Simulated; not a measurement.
# HfO₂: density of states by element and shell

HfO₂ (space group P2₁/c, No. 14), with a = 5.118 Å, b = 5.186 Å, c = 5.284 Å and β = 99.4°. Computed with PBEsol (a plane-wave cutoff of 420 eV and 6 × 4 × 4 k-points); the density of states was taken on 8 × 8 × 8 k-points. The curves are smoothed (Gaussian, σ = 0.1 eV). Zero is the top of the valence band.

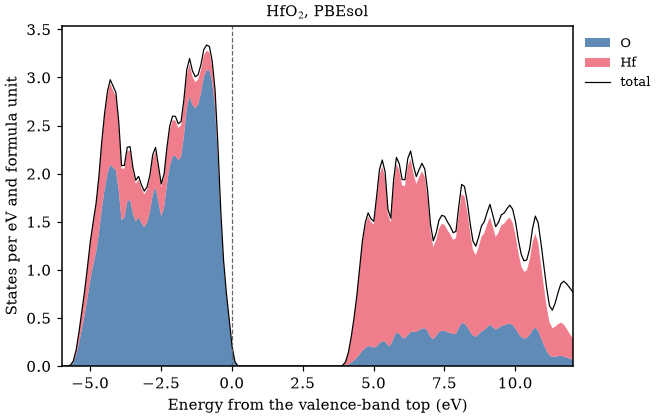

The uppermost 1 eV of the filled states is almost purely O 2p (93 %). Above the gap of 4.0 eV, the first 1.5 eV of empty states are mostly Hf 5d (83 %) with O 2p (11 %). The upper valence band spans 5.4 eV and holds 12 electrons per formula unit.

PBEsol as a rule gives too small a gap. The run has no spin–orbit coupling, which matters for Hf.

Measured cost: 66 s on 4 threads of Arm Neoverse V2, shared host (SCF, bands and DOS, PBEsol, HfO2, 12 atoms, k-mesh 6×4×4, cutoff 420 eV, dense mesh 8×8×8).
